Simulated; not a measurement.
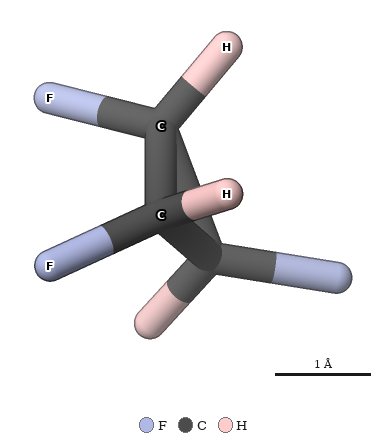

The structure as given in the input (stick view, seen at a tilt). Bond lengths as drawn: C–C 1.49 to 1.51 Å, C–F 1.35 to 1.36 Å and C–H 1.09 Å.

## Single-point calculation of C$_{3}$H$_{3}$F$_{3}$

- system: C$_{3}$H$_{3}$F$_{3}$, SMILES FC1C(F)C1F
- method: RKS B97M-V/def2-TZVPP

The geometry comes from this level: PBE0-D4/def2-TZVP.

### The program's output
```
Functional definition: B97M-V
  name "B97M-V"
  cite "Mardirossian & Head-Gordon, J. Chem. Phys. 142, 074111 (2015) doi:10.1063/1.4907719"
  cite "Becke, J. Chem. Phys. 107, 8554 (1997) doi:10.1063/1.475007"
  cite "Vydrov & Van Voorhis, J. Chem. Phys. 133, 244103 (2010) doi:10.1063/1.3521275"
  # Of w^i u^j: cxij and so on, Table III.
  parameter cx00 = 1.000
  parameter cx01 = 1.308
  parameter cx02 = 1.901
  parameter cx10 = 0.416
  parameter cx11 = 3.070
  parameter css00 = 1.000
  parameter css02 = -1.855
  parameter css10 = -5.668
  parameter css32 = -20.497
  parameter css42 = -20.364
  parameter cos00 = 1.000
  parameter cos01 = 1.573
  parameter cos03 = -6.298
  parameter cos10 = 2.535
  parameter cos32 = -6.427
  parameter b = 6.0
  parameter c = 0.01
  gx(w, u) = cx00 + cx01*u + cx02*u^2 + (cx10 + cx11*u)*w
  gss(w, u) = css00 + css02*u^2 + css10*w + (css32*w^3 + css42*w^4)*u^2
  gos(w, u) = cos00 + cos01*u + cos03*u^3 + cos10*w + cos32*w^3*u^2
  exchange = spin_sum(e_x_unif_s*gx(b97_w, b97_u_x))
  correlation = spin_sum(e_c_pw_mod_same_spin*gss(b97_w, b97_u_same))
      + integral(e_c_pw_mod_opposite_spin*gos(b97_w_opposite, b97_u_opposite)) + vv10(b, c)
1185 factors; their error is unknown
mean field evaluation 1: about -11306.5110 eV, gradient 4.5e1 eV
mean field evaluation 2: about -11305.6271 eV, gradient 4.8e1 eV
mean field evaluation 4: about -11310.5981 eV, gradient 3.6e0 eV
mean field evaluation 8: about -11310.5823 eV, gradient 8.4e-2 eV
mean field evaluation 16: about -11310.5824 eV, gradient 2.1e-5 eV
mean field -11310.58235159 eV, -415.6562348327 hartree, gradient 4.5e-5 eV, S^2 0.000000; 0 other end points of the search recorded, 0 dependent functions left out
reference -11310.58239562 eV, -415.6562364509 hartree; 24, 24 occupied and 204, 204 virtual orbitals, 1185 factors
Total energy: -11310.58239562 eV, -415.6562364509 hartree
```

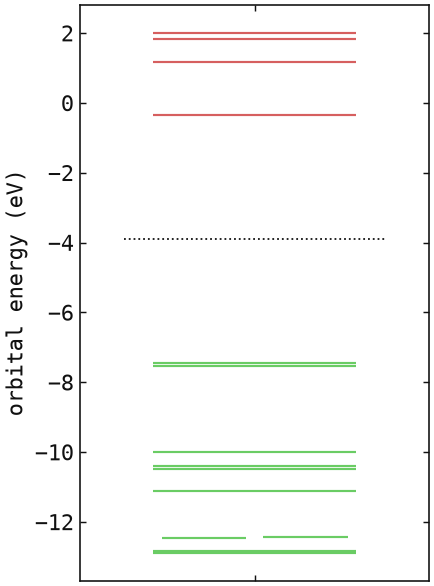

Orbital energies near the frontier; the dotted line parts filled from empty levels, and levels within 0.02 eV of each other stand side by side. Highest filled −7.45 eV, lowest empty −0.36 eV, 7.09 eV apart.

The run was set up as follows.

### The input
```yaml
crystal:
  periodic: [false, false, false]
  atoms:
    - {symbol: F, position_ang: [1.938561, -0.277213, 0.082513]}
    - {symbol: C, position_ang: [0.760494, 0.185692, -0.391150]}
    - {symbol: C, position_ang: [-0.472999, -0.669821, -0.278466]}
    - {symbol: F, position_ang: [-0.387651, -1.890607, 0.295016]}
    - {symbol: C, position_ang: [-0.297697, 0.517516, 0.599766]}
    - {symbol: F, position_ang: [-1.074985, 1.615050, 0.423892]}
    - {symbol: H, position_ang: [0.860744, 0.790746, -1.286440]}
    - {symbol: H, position_ang: [-1.180705, -0.625139, -1.099956]}
    - {symbol: H, position_ang: [-0.057164, 0.307377, 1.637625]}
basis:
  gaussian: {orbitals: def2-TZVPP}
hamiltonian: {xc: {name: B97M-V}}
output: {orbitals: {seedname: orbitals}}
```

Launched with:
```bash
dft run in.yaml --threads 4 --pin off --events-out ev --progress --plain --max-ram 10444MiB
```

### Results in brief

```tsv
quantity	value
outcome	converged
total energy	−11310.5824 eV
SCF solution under orbital rotations	stable
HOMO	−7.45 eV
LUMO	−0.36 eV
hardware	4 threads of Arm Neoverse V1, 23 GiB of memory available, shared host
wall time	6.5 s (CPU time 23 s)
peak memory	0.33 GiB
```
